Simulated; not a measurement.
# WS₂: the best doping with holes

Tungstenite (WS₂) (space group P6₃/mmc, No. 194), with a = 3.180 Å and c = 12.500 Å, at 300 K. The bands were computed in the unnamed code with PBEsol on 18 × 18 × 4 k-points. The curves assume rigid bands and one relaxation time τ for all carriers. The cell is the measured one.

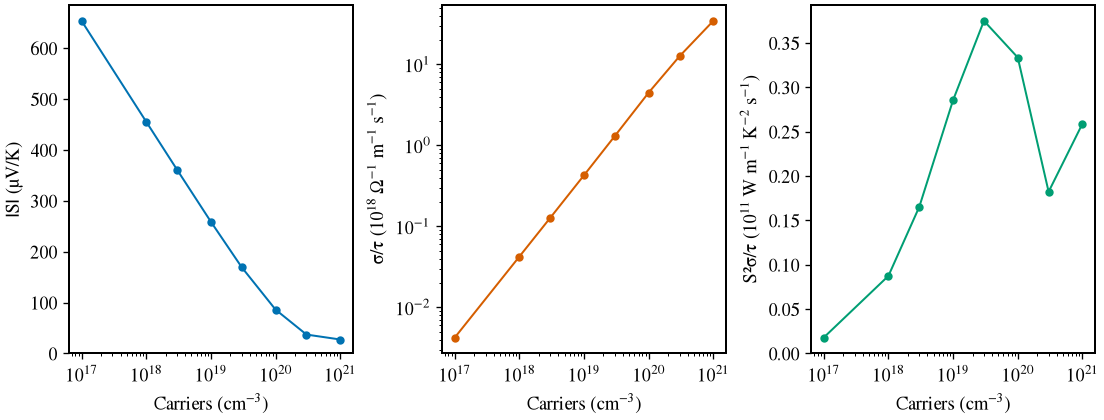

More holes conduct better but lower |S|; S²σ weighs the two. Of the dopings shown, 3 × 10¹⁹ cm⁻³ gives the largest S²σ/τ, 3.75 × 10¹⁰ W m⁻¹ K⁻² s⁻¹, with |S| = 169 µV/K. To turn this into a power factor one needs τ, which these bands don't give: with τ = 10 fs it would be 3.8 µW cm⁻¹ K⁻². Dopants may not dissolve in such amounts. The bands have no spin–orbit coupling, which in a crystal with W shifts and splits the band edges somewhat.

Measured cost of this study's runs, whether or not they are used above (unnamed code, PBEsol, WS2, 6 atoms, cutoff 420 eV), all on 4 threads of AMD EPYC 9R45 (Zen 5), shared host:

| run | k-mesh | dense mesh | runs | wall time |
| --- | --- | --- | --- | --- |
| SCF | 6×6×2 | – | 1 | 5.8 s |
| relaxation of atoms | 12×12×4 | – | 1 | 3.8 s |
| SCF, dense-mesh levels and bands, from a saved state | 12×12×4 | 18×18×4 | 1 | 3.1 s |
| SCF and states at listed k-points, from a saved state | 12×12×4 | – | 3 | 1.4 to 3.5 s each |

Each time is that of one step. Some steps read the files of earlier runs, which need not all be listed here.
